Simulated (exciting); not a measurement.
Ag2S, space group Cm, S K edge of atom 5, with 2 Ag at 2.41 Å, 2 Ag at 2.50 Å and 1 Ag at 2.70 Å (5-fold, site symmetry m); the tensor is averaged over the atoms equivalent by symmetry. Method: exciting, all-electron LAPW+lo, LDA, exchange and screened direct term (singlet BSE), 4×4×2 shifted k points, 41 conduction bands, |G+q| up to 3 bohr⁻¹, full RPA screening with nempty = 75, Lorentzian half width 0.45 eV.

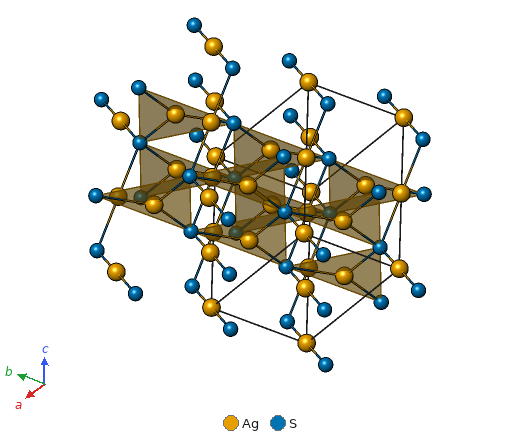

The structure (silver orange, sulfur blue). 1×2×1 conventional cells are drawn. Some periodic images of atoms are drawn too.

```xyz
6
Lattice="3.5115 -2.3613 0.0000 3.5115 2.3613 0.0000 -0.0142 0.0000 7.4342" Properties=species:S:1:pos:R:3 pbc="T T T"
Ag    7.0042    0.0000    0.0071
Ag    2.7629    0.0000    5.5672
Ag    4.2252    0.0000    1.8681
Ag    7.0129    0.0000    3.7249
S     1.5239    0.0000    1.8642
S     5.4635    0.0000    5.5760
```

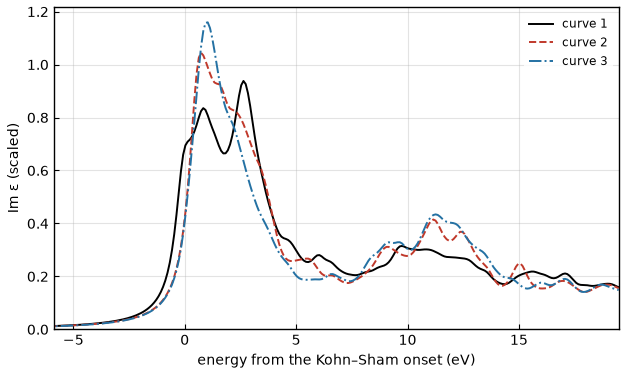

Energy from the Kohn–Sham onset, core level to the lowest empty state found on the meshes used; scaled to the maximum of the polarisation mean.

Q: The curves are the diagonal elements of Im ε for ε ∥ x, ∥ y and ∥ z. Which is which?

Curve 1: ε ∥ x, maxima 0.8 eV (0.84), 2.6 eV (0.94) and 9.8 eV (0.31); 3 lower ones aren't listed. Curve 2: ε ∥ y, maxima 0.7 eV (1.04), 11.2 eV (0.41) and 12.4 eV (0.37); 4 lower ones aren't listed. Curve 3: ε ∥ z, maxima 1.0 eV (1.16), 9.7 eV (0.33) and 11.3 eV (0.43); 2 lower ones aren't listed. A K edge probes the empty p states along ε, which follow the bonds' lengths and directions.

What the underlying runs cost (exciting, LDA, LAPW, Ag2S, 6 atoms, k-mesh 4×4×2), all on 4 MPI ranks of Intel Xeon 6975P-C (Granite Rapids), shared host:

| run | empty bands | wall time |
| --- | --- | --- |
| SCF | – | 70 s |
| core-level BSE, from stored matrix elements | 41 | 14 min |

Each time is that of one step. Some steps read the files of earlier runs, which need not all be listed here.

[Banner, clock and machine lines of the logs are left out without a mark of their own.]

[Logs are printed without paths, hosts, clocks, repeated set-up lines and the standing remarks that a program may print on its own settings, such as how far it seeks lower states.]

[Hosts, paths, dates, database ids (printed as entryN), source tags and the programs' standing remarks are cut or masked in the printed files.]
